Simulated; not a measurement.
# Atoms in CdBr₂

CdBr₂, trigonal, space group R3̄m (No. 166), with a = 4.013 Å and c = 39.514 Å. The picture shows the structure after relaxing cell and atoms with r²SCAN.

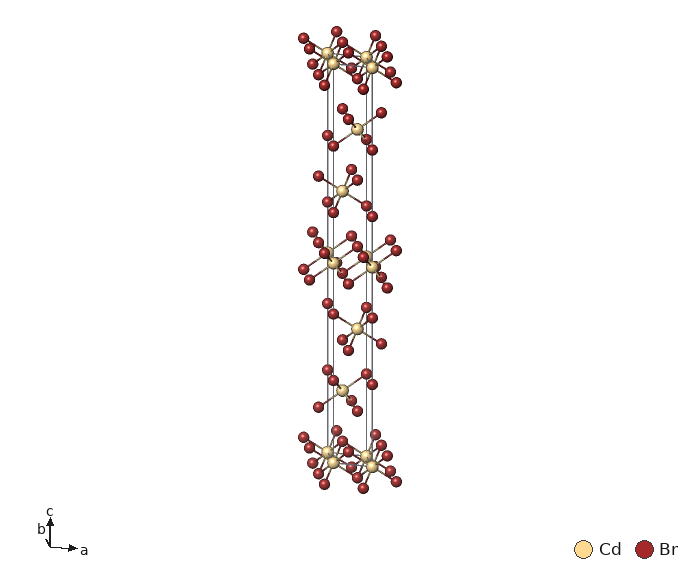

Thin lines mark the conventional cell. Atoms beyond the cell are drawn where they complete the neighbours of those inside.

Each Cd has six Br neighbours, 2.79 Å away, at the corners of an octahedron. The CdBr₆ octahedra share edges with one another. Each Br is bound to three Cd. The bonds drawn link the atoms into layers; none run from one layer to the next.

The conventional cell holds 6 formula units in 551.0 Å³, which makes a density of 4.92 g/cm³. The run says nothing on whether this crystal structure is the stable one.

Run time: 45 s on 4 threads of Arm Neoverse V1, shared host (cell relaxation, r2SCAN, CdBr2, 6 atoms, k-mesh 8×8×8, cutoff 500 eV).
